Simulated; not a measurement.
**CH6BNSZn: one molecule under many settings**

How do the results and run time of CH6BNSZn respond when the settings are drawn wide?

Method: the settings change from run to run; program: unnamed code, Gaussian basis.

### Step 1. The relaxed structure

The geometry comes from an earlier relaxation with PBE0-D4 in a triple-zeta def2 set; it is a stationary point, not always the lowest conformer.

SMILES `B[S][Zn][CH2]N`, 11 atoms, charge 0, spin multiplicity 1.

Atoms are counted from 1 here; the program's logs count them from 0.

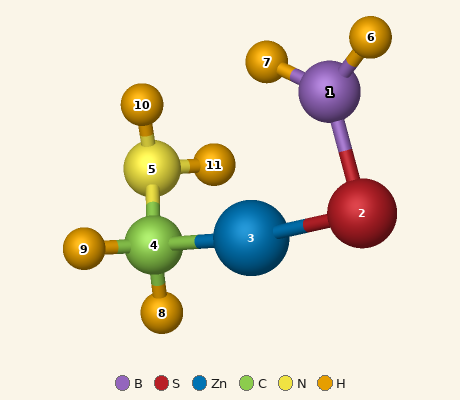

The geometry (boron purple, sulfur red, zinc blue, carbon green, nitrogen yellow, hydrogen amber); atoms are numbered from 1 in the order of the file.

### Step 2. B3LYP5/6-31G

Set apart from the defaults: multiplicity 3, restricted open-shell orbitals.

The input, in.yaml:

```yaml
crystal:
  periodic: [false, false, false]
  atoms:
    - {symbol: B, position_ang: [0.996035, 2.450844, 0.659827]}
    - {symbol: S, position_ang: [2.423194, 1.421258, 0.446628]}
    - {symbol: Zn, position_ang: [1.058108, -0.294662, 0.214938]}
    - {symbol: C, position_ang: [-0.316445, -1.687921, -0.060369]}
    - {symbol: N, position_ang: [-1.480767, -1.328447, -0.867536]}
    - {symbol: H, position_ang: [1.138332, 3.623003, 0.841108]}
    - {symbol: H, position_ang: [-0.123836, 2.002477, 0.626652]}
    - {symbol: H, position_ang: [0.163222, -2.561087, -0.509445]}
    - {symbol: H, position_ang: [-0.662698, -2.021027, 0.921257]}
    - {symbol: H, position_ang: [-1.981057, -0.545500, -0.467996]}
    - {symbol: H, position_ang: [-1.214078, -1.058928, -1.805074]}
basis:
  gaussian: {orbitals: 6-31G}
magnetization: {spin_polarized: false, initial_magnetization: 2}
hamiltonian: {xc: {name: B3LYP5}}
```

Launch:

```bash
dft run in.yaml --threads 2 --pin off --events-out ev --progress --plain --max-ram 22528MiB --backend cpu
```

Standard output:

```text
Functional definition: B3LYP5
  name "B3LYP5"
  cite "Stephens, Devlin, Chabalowski & Frisch, J. Phys. Chem. 98, 11623 (1994) doi:10.1021/j100096a001"
  cite "Becke, Phys. Rev. A 38, 3098 (1988) doi:10.1103/PhysRevA.38.3098"
  cite "Lee, Yang & Parr, Phys. Rev. B 37, 785 (1988) doi:10.1103/PhysRevB.37.785"
  cite "Vosko, Wilk & Nusair, Can. J. Phys. 58, 1200 (1980) doi:10.1139/p80-159"
  parameter a0 = 0.2
  parameter ax = 0.72
  parameter ac = 0.81
  exchange = (1 - a0 - ax)*slater_x + ax*b88_x + a0*exact_x
  correlation = (1 - ac)*vwn5_c + ac*lyp_c
1004 factors; integrals over basis functions are off by at most 2.6e-4 eV
mean field evaluation 1: about -62521.9791 eV, gradient 7.4e1 eV
mean field evaluation 2: about -62522.2173 eV, gradient 7.4e1 eV
mean field evaluation 4: about -62530.0478 eV, gradient 4.0e1 eV
mean field evaluation 8: about -62536.3368 eV, gradient 6.9e0 eV
mean field evaluation 16: about -62536.5567 eV, gradient 1.3e-1 eV
mean field evaluation 32: about -62536.5568 eV, gradient 9.1e-5 eV
mean field evaluation 64: about -62536.4292 eV, gradient 1.8e0 eV
mean field evaluation 96: about -62520.1235 eV, gradient 7.8e1 eV
mean field evaluation 128: about -62533.0628 eV, gradient 7.9e0 eV
mean field -62536.55682060 eV, -2298.1760743564 hartree, gradient 2.1e-5 eV, S^2 2.000000; 11 other end points of the search recorded, 0 dependent functions left out
reference -62536.55709892 eV, -2298.1760845845 hartree; 36, 34 occupied and 45, 47 virtual orbitals, 1004 factors
Total energy: -62536.55709892 eV, -2298.1760845845 hartree
```

Run time: 19 s. Hardware: 2 threads of AMD EPYC 7R13, shared host; peak memory 0.6 GiB.

### Step 3. RPBE/cc-pVTZ

Options: multiplicity 3, finite nuclei, D4 dispersion.

Edit in.yaml of step 2 so:

```diff
@@ -15,4 +15,5 @@
 basis:
-  gaussian: {orbitals: 6-31G}
-magnetization: {spin_polarized: false, initial_magnetization: 2}
-hamiltonian: {xc: {name: B3LYP5}}
+  gaussian: {orbitals: cc-pVTZ, nuclear_model: gaussian}
+magnetization: {spin_polarized: true, initial_magnetization: 2}
+hamiltonian: {xc: {name: RPBE}, dispersion: d4}
+output: {forces: true}
```

Launch:

```bash
dft run in.yaml --threads 2 --pin off --events-out ev --progress --plain --max-ram 22528MiB --backend cuda --devices 0, --max-vram 18GiB
```

Standard output:

```text
Functional definition: RPBE
  name "RPBE"
  cite "Hammer, Hansen & Nørskov, Phys. Rev. B 59, 7413 (1999) doi:10.1103/PhysRevB.59.7413"
  cite "Perdew, Burke & Ernzerhof, Phys. Rev. Lett. 77, 3865 (1996) doi:10.1103/PhysRevLett.77.3865"
  parameter kappa = 0.804
  parameter beta = 0.06672455060314922
  exchange = rpbe_x(kappa = kappa, mu = beta*pi^2/3)
  correlation = pbe_c(beta = beta)
1689 factors; their error is unknown
mean field evaluation 1: about -62516.9569 eV, gradient 1.0e2 eV
mean field evaluation 2: about -62268.1576 eV, gradient 2.7e2 eV
mean field evaluation 4: about -62532.2513 eV, gradient 6.1e1 eV
mean field evaluation 8: about -62552.2487 eV, gradient 1.1e1 eV
mean field evaluation 16: about -62553.5365 eV, gradient 1.5e0 eV
mean field evaluation 32: about -62553.5347 eV, gradient 2.5e-5 eV
mean field evaluation 64: about -62553.4401 eV, gradient 5.5e-1 eV
mean field evaluation 96: about -62553.2452 eV, gradient 1.1e0 eV
mean field -62553.53468105 eV, -2298.7999992200 hartree, gradient 8.3e-6 eV, S^2 2.007627; 10 other end points of the search recorded, 0 dependent functions left out
the calculation of the forces begins
reference -62553.53474138 eV, -2298.8000014371 hartree; 36, 34 occupied and 240, 242 virtual orbitals, 1689 factors
Total energy: -62554.31745799 eV, -2298.8287657419 hartree
Atom 0 at     0.996035     2.450844     0.659827 Å, force    -0.524970     0.422727    -0.126426 eV/Å
Atom 1 at     2.423194     1.421258     0.446628 Å, force     0.964521     0.080344    -0.333808 eV/Å
Atom 2 at     1.058108    -0.294662     0.214938 Å, force     0.898779    -0.052080     0.701782 eV/Å
Atom 3 at    -0.316445    -1.687921    -0.060369 Å, force    -2.234302    -1.360460    -0.947557 eV/Å
Atom 4 at    -1.480767    -1.328447    -0.867536 Å, force     1.176725     0.220588     0.621596 eV/Å
Atom 5 at     1.138332     3.623003     0.841108 Å, force     0.023081     0.291813     0.290379 eV/Å
Atom 6 at    -0.123836     2.002477     0.626652 Å, force    -0.297496    -0.031612    -0.096167 eV/Å
Atom 7 at     0.163222    -2.561087    -0.509445 Å, force     0.459795     0.007233    -0.275179 eV/Å
Atom 8 at    -0.662698    -2.021027     0.921257 Å, force     0.072454     0.326993     0.480229 eV/Å
Atom 9 at    -1.981057    -0.545500    -0.467996 Å, force    -0.535940     0.239749     0.307720 eV/Å
Atom 10 at    -1.214078    -1.058928    -1.805074 Å, force    -0.002646    -0.145295    -0.622569 eV/Å
Dipole moment:    -0.744009    -0.850466    -0.460610 e Å
```

Run time: 16 s. Hardware: 1 × H100 (card shared with other runs) with 2 threads of AMD EPYC 7R13, shared host; peak host memory 0.99 GiB.

Largest force 2.782 eV/Å, dipole 5.86 D, ⟨S²⟩ 2.008.

### Step 4. RPBE/aug-cc-pVDZ

Options: multiplicity 3, density fitting with def2-universal-jkfit, D3(BJ) with three-body dispersion, high accuracy, the search for lower states set to off.

Edit in.yaml of step 3 so:

```diff
@@ -15,5 +15,6 @@
 basis:
-  gaussian: {orbitals: cc-pVTZ, nuclear_model: gaussian}
+  gaussian: {orbitals: aug-cc-pVDZ, fitting: {mean_field: def2-universal-jkfit}}
 magnetization: {spin_polarized: true, initial_magnetization: 2}
-hamiltonian: {xc: {name: RPBE}, dispersion: d4}
-output: {forces: true}
+hamiltonian: {xc: {name: RPBE}, dispersion: d3bjatm}
+accuracy: high
+scf: {lower_state_search: off}
```

Launch:

```bash
dft run in.yaml --threads 2 --pin off --events-out ev --progress --plain --max-ram 22528MiB --backend cpu
```

Standard output:

```text
Functional definition: RPBE
  name "RPBE"
  cite "Hammer, Hansen & Nørskov, Phys. Rev. B 59, 7413 (1999) doi:10.1103/PhysRevB.59.7413"
  cite "Perdew, Burke & Ernzerhof, Phys. Rev. Lett. 77, 3865 (1996) doi:10.1103/PhysRevLett.77.3865"
  parameter kappa = 0.804
  parameter beta = 0.06672455060314922
  exchange = rpbe_x(kappa = kappa, mu = beta*pi^2/3)
  correlation = pbe_c(beta = beta)
these checks for a lower state are left out or cut short: stability, starts, cluster_reference, orbital_swaps, neighbouring_geometries, increment
727 factors; integrals over basis functions are off by at most 2.6e-1 eV
mean field evaluation 1: about -62511.6975 eV, gradient 1.1e2 eV
mean field evaluation 2: about -62245.8948 eV, gradient 2.6e2 eV
mean field evaluation 4: about -62527.3517 eV, gradient 6.5e1 eV
mean field evaluation 8: about -62551.2561 eV, gradient 1.1e1 eV
mean field evaluation 16: about -62552.5749 eV, gradient 1.7e0 eV
mean field -62552.60636880 eV, -2298.7658843739 hartree, gradient 2.8e-8 eV, S^2 2.003851; 0 other end points of the search recorded, 0 dependent functions left out
reference -62552.60637482 eV, -2298.7658845951 hartree; 36, 34 occupied and 173, 175 virtual orbitals, 727 factors
Total energy: -62554.09127088 eV, -2298.8204535189 hartree
Checks for a lower state left out: stability, starts, cluster_reference, orbital_swaps, neighbouring_geometries, increment
```

It took 12 s on 2 threads of AMD EPYC 7R13, shared host; peak memory 0.6 GiB.

⟨S²⟩ 2.004.

### Step 5. wB97M-V/STO-3G

Options: density fitting with def2-universal-jkfit, a grid of angular degree 23.

Edit in.yaml of step 4 so:

```diff
@@ -15,6 +15,3 @@
 basis:
-  gaussian: {orbitals: aug-cc-pVDZ, fitting: {mean_field: def2-universal-jkfit}}
-magnetization: {spin_polarized: true, initial_magnetization: 2}
-hamiltonian: {xc: {name: RPBE}, dispersion: d3bjatm}
-accuracy: high
-scf: {lower_state_search: off}
+  gaussian: {orbitals: STO-3G, fitting: {mean_field: def2-universal-jkfit}, final_grid: {core_spheres: 8, valence_spheres: 7, degree: 23}}
+hamiltonian: {xc: {name: wB97M-V}}
```

Launched as before.

Standard output:

```text
Functional definition: wB97M-V
  name "wB97M-V"
  cite "Mardirossian & Head-Gordon, J. Chem. Phys. 144, 214110 (2016) doi:10.1063/1.4952647"
  cite "Becke, J. Chem. Phys. 107, 8554 (1997) doi:10.1063/1.475007"
  cite "Vydrov & Van Voorhis, J. Chem. Phys. 133, 244103 (2010) doi:10.1063/1.3521275"
  # Of w^i u^j: cxij and so on, Table III.
  parameter omega = 0.3/bohr
  parameter cx = 0.15
  parameter cx01 = 1.007
  parameter cx10 = 0.259
  parameter css00 = 0.443
  parameter css04 = -1.437
  parameter css10 = -4.535
  parameter css20 = -3.390
  parameter css43 = 4.278
  parameter cos00 = 1.000
  parameter cos10 = 1.358
  parameter cos20 = 2.924
  parameter cos21 = -8.812
  parameter cos60 = -1.390
  parameter cos61 = 9.142
  parameter b = 6.0
  parameter c = 0.01
  gx(w, u) = 1 - cx + cx01*u + cx10*w
  gss(w, u) = css00 + css04*u^4 + css10*w + css20*w^2 + css43*w^4*u^3
  gos(w, u) = cos00 + cos10*w + (cos20 + cos21*u)*w^2 + (cos60 + cos61*u)*w^6
  exchange = spin_sum(e_x_unif_sr(omega)*gx(b97_w, b97_u_x)) + cx*exact_x_sr(omega) + exact_x_lr(omega)
  correlation = spin_sum(e_c_pw_mod_same_spin*gss(b97_w, b97_u_same))
      + integral(e_c_pw_mod_opposite_spin*gos(b97_w_opposite, b97_u_opposite)) + vv10(b, c)
727 factors; integrals over basis functions are off by at most 1.6e-2 eV
727 factors; integrals over basis functions are off by at most 3.1e-7 eV
mean field evaluation 1: about -60907.1892 eV, gradient 2.8e2 eV
mean field evaluation 2: about -61444.3478 eV, gradient 1.2e2 eV
mean field evaluation 4: about -61582.6280 eV, gradient 1.5e2 eV
mean field evaluation 8: about -61829.9749 eV, gradient 1.7e1 eV
mean field evaluation 16: about -61830.9380 eV, gradient 3.6e-1 eV
mean field evaluation 32: about -61831.4257 eV, gradient 2.3e-5 eV
mean field evaluation 64: about -61830.0471 eV, gradient 2.1e1 eV
mean field -61831.42568687 eV, -2272.2629831469 hartree, gradient 7.0e-6 eV, S^2 0.000000; 6 other end points of the search recorded, 0 dependent functions left out
reference -61831.42570689 eV, -2272.2629838826 hartree; 35, 35 occupied and 13, 13 virtual orbitals, 727 factors
Total energy: -61831.42570689 eV, -2272.2629838826 hartree
```

Run time: 18 s. Hardware: 2 threads of AMD EPYC 7R13, shared host; peak memory 0.6 GiB.

### Step 6. PBE/x2c-TZVPPall

Set apart from the defaults: multiplicity 3, D4 dispersion, the search for lower states set to full.

Edit in.yaml of step 5 so:

```diff
@@ -15,3 +15,5 @@
 basis:
-  gaussian: {orbitals: STO-3G, fitting: {mean_field: def2-universal-jkfit}, final_grid: {core_spheres: 8, valence_spheres: 7, degree: 23}}
-hamiltonian: {xc: {name: wB97M-V}}
+  gaussian: {orbitals: x2c-TZVPPall}
+magnetization: {spin_polarized: true, initial_magnetization: 2}
+hamiltonian: {xc: {name: PBE}, dispersion: d4}
+scf: {lower_state_search: full}
```

Launch:

```bash
dft run in.yaml --threads 2 --pin off --events-out ev --progress --plain --max-ram 22528MiB --backend cuda --devices 0, --max-vram 18GiB
```

Standard output:

```text
Functional definition: PBE
  name "PBE"
  cite "Perdew, Burke & Ernzerhof, Phys. Rev. Lett. 77, 3865 (1996) doi:10.1103/PhysRevLett.77.3865"
  parent pbe
  parameter kappa = 0.804
  parameter beta = 0.06672455060314922
  exchange = pbe_x(kappa = kappa, mu = beta*pi^2/3)
  correlation = pbe_c(beta = beta)
1640 factors; their error is unknown
mean field evaluation 1: about -62976.6937 eV, gradient 1.1e2 eV
mean field evaluation 2: about -62693.8583 eV, gradient 2.9e2 eV
mean field evaluation 4: about -62991.6522 eV, gradient 6.9e1 eV
mean field evaluation 8: about -63018.3127 eV, gradient 1.1e1 eV
mean field evaluation 16: about -63019.5513 eV, gradient 2.0e0 eV
mean field evaluation 32: about -63019.4318 eV, gradient 3.4e0 eV
mean field evaluation 64: about -63018.8459 eV, gradient 7.6e0 eV
mean field evaluation 96: about -63019.5394 eV, gradient 7.7e-3 eV
mean field evaluation 128: about -62993.2255 eV, gradient 8.6e1 eV
mean field evaluation 160: about -63010.5893 eV, gradient 9.6e0 eV
mean field evaluation 192: about -63018.5978 eV, gradient 1.8e1 eV
mean field evaluation 224: about -63018.4633 eV, gradient 1.1e1 eV
mean field evaluation 256: about -63019.5695 eV, gradient 2.3e-5 eV
mean field evaluation 288: about -63019.5768 eV, gradient 5.0e-1 eV
mean field -63019.56952397 eV, -2315.9264638076 hartree, gradient 1.0e-5 eV, S^2 2.006187; 15 other end points of the search recorded, 0 dependent functions left out
reference -63019.56957721 eV, -2315.9264657638 hartree; 36, 34 occupied and 247, 249 virtual orbitals, 1640 factors
Total energy: -63019.78940362 eV, -2315.9345442357 hartree
Relativity: scalar
```

It took 54 s on 1 × H100 (card shared with other runs) with 2 threads of AMD EPYC 7R13, shared host; peak host memory 1 GiB.

⟨S²⟩ 2.006.

### Step 7. wB97X-V/ANO-RCC-VTZP

Options: a grid of angular degree 23.

Edit in.yaml of step 6 so:

```diff
@@ -15,5 +15,4 @@
 basis:
-  gaussian: {orbitals: x2c-TZVPPall}
-magnetization: {spin_polarized: true, initial_magnetization: 2}
-hamiltonian: {xc: {name: PBE}, dispersion: d4}
-scf: {lower_state_search: full}
+  gaussian: {orbitals: ANO-RCC-VTZP, final_grid: {core_spheres: 8, valence_spheres: 7, degree: 23}}
+hamiltonian: {xc: {name: wB97X-V}}
+output: {forces: true}
```

Launch:

```bash
dft run in.yaml --threads 2 --pin off --events-out ev --progress --plain --max-ram 22528MiB --backend cpu
```

Standard output:

```text
Functional definition: wB97X-V
  name "wB97X-V"
  cite "Mardirossian & Head-Gordon, Phys. Chem. Chem. Phys. 16, 9904 (2014) doi:10.1039/C3CP54374A"
  cite "Becke, J. Chem. Phys. 107, 8554 (1997) doi:10.1063/1.475007"
  cite "Vydrov & Van Voorhis, J. Chem. Phys. 133, 244103 (2010) doi:10.1063/1.3521275"
  parameter omega = 0.3/bohr
  parameter cx = 0.167
  parameter cx1 = 0.603
  parameter cx2 = 1.194
  parameter css0 = 0.556
  parameter css1 = -0.257
  parameter cos0 = 1.219
  parameter cos1 = -1.850
  parameter b = 6.0
  parameter c = 0.01
  exchange = spin_sum(e_x_unif_sr(omega)*poly(b97_u_x, 1 - cx, cx1, cx2)) + cx*exact_x_sr(omega) + exact_x_lr(omega)
  correlation = spin_sum(e_c_pw_same_spin*poly(b97_u_same, css0, css1))
      + integral(e_c_pw_opposite_spin*poly(b97_u_opposite, cos0, cos1)) + vv10(b, c)
1991 factors; their error is unknown
433 factors; integrals over basis functions are off by at most 1.2e-5 eV
mean field evaluation 1: about -63027.0477 eV, gradient 5.8e1 eV
mean field evaluation 2: about -63026.0943 eV, gradient 7.8e1 eV
mean field evaluation 4: about -63032.9452 eV, gradient 3.4e0 eV
mean field evaluation 8: about -63032.9689 eV, gradient 6.8e-2 eV
mean field evaluation 16: about -63033.0859 eV, gradient 2.5e-4 eV
mean field -63033.08589363 eV, -2316.4231812308 hartree, gradient 3.2e-5 eV, S^2 0.000000; 0 other end points of the search recorded, 0 dependent functions left out
the calculation of the forces begins
reference -63033.08589011 eV, -2316.4231811015 hartree; 35, 35 occupied and 232, 232 virtual orbitals, 1991 factors
Total energy: -63033.08589011 eV, -2316.4231811015 hartree
Relativity: scalar
Atom 0 at     0.996035     2.450844     0.659827 Å, force    -0.073821     0.134649     0.024846 eV/Å
Atom 1 at     2.423194     1.421258     0.446628 Å, force    -0.174024    -0.374262    -0.043486 eV/Å
Atom 2 at     1.058108    -0.294662     0.214938 Å, force     0.017447     0.048831    -0.040487 eV/Å
Atom 3 at    -0.316445    -1.687921    -0.060369 Å, force     0.532989     0.149543     0.254748 eV/Å
Atom 4 at    -1.480767    -1.328447    -0.867536 Å, force    -0.258822     0.061980    -0.170914 eV/Å
Atom 5 at     1.138332     3.623003     0.841108 Å, force    -0.010544    -0.010865    -0.001917 eV/Å
Atom 6 at    -0.123836     2.002477     0.626652 Å, force     0.015634     0.007715     0.000505 eV/Å
Atom 7 at     0.163222    -2.561087    -0.509445 Å, force    -0.017522    -0.021662    -0.000019 eV/Å
Atom 8 at    -0.662698    -2.021027     0.921257 Å, force    -0.016560    -0.023218    -0.003404 eV/Å
Atom 9 at    -1.981057    -0.545500    -0.467996 Å, force    -0.007918     0.014805    -0.009427 eV/Å
Atom 10 at    -1.214078    -1.058928    -1.805074 Å, force    -0.006859     0.012483    -0.010444 eV/Å
Dipole moment:    -0.090548    -0.210127    -0.060181 e Å
```

Wall time 29 s (2 threads of AMD EPYC 7R13, shared host); peak memory 1.7 GiB.

Largest force 0.609 eV/Å, dipole 1.14 D.

### Step 8. PBEsol/6-31G

This run has atoms shaken by 0.08 Å, high accuracy.

The input, in.yaml:

```yaml
crystal:
  periodic: [false, false, false]
  atoms:
    - {symbol: B, position_ang: [0.938752, 2.533422, 0.616088]}
    - {symbol: S, position_ang: [2.472031, 1.471932, 0.450564]}
    - {symbol: Zn, position_ang: [1.116795, -0.261657, 0.085952]}
    - {symbol: C, position_ang: [-0.193543, -1.591943, -0.039649]}
    - {symbol: N, position_ang: [-1.522445, -1.453515, -0.881692]}
    - {symbol: H, position_ang: [0.944892, 3.688476, 0.791375]}
    - {symbol: H, position_ang: [-0.043119, 2.021630, 0.700520]}
    - {symbol: H, position_ang: [0.345287, -2.636013, -0.530240]}
    - {symbol: H, position_ang: [-0.783672, -2.046811, 0.910031]}
    - {symbol: H, position_ang: [-2.004208, -0.650996, -0.599037]}
    - {symbol: H, position_ang: [-1.224633, -1.105061, -1.797193]}
basis:
  gaussian: {orbitals: 6-31G}
hamiltonian: {xc: {name: PBEsol}}
accuracy: high
```

The command is unchanged.

Standard output:

```text
Functional definition: PBEsol
  name "PBEsol"
  cite "Perdew et al., Phys. Rev. Lett. 100, 136406 (2008) doi:10.1103/PhysRevLett.100.136406"
  cite "Perdew, Burke & Ernzerhof, Phys. Rev. Lett. 77, 3865 (1996) doi:10.1103/PhysRevLett.77.3865"
  parent pbesol
  exchange = pbesol_x
  correlation = pbesol_c
1929 factors; integrals over basis functions are off by at most 7.3e-9 eV
mean field evaluation 1: about -62445.5636 eV, gradient 8.6e1 eV
mean field evaluation 2: about -62347.4609 eV, gradient 2.0e2 eV
mean field evaluation 4: about -62457.9917 eV, gradient 2.0e1 eV
mean field evaluation 8: about -62458.8412 eV, gradient 2.7e-1 eV
mean field evaluation 16: about -62458.8220 eV, gradient 6.9e-5 eV
mean field -62458.82199327 eV, -2295.3193721426 hartree, gradient 6.3e-8 eV, S^2 0.000000; 0 other end points of the search recorded, 0 dependent functions left out
reference -62458.82199745 eV, -2295.3193722961 hartree; 35, 35 occupied and 46, 46 virtual orbitals, 1929 factors
Total energy: -62458.82199745 eV, -2295.3193722961 hartree
```

Run time: 3.7 s. Hardware: 2 threads of AMD EPYC 7R13, shared host; peak memory 0.6 GiB.

(Continued in part 2 of 2.)
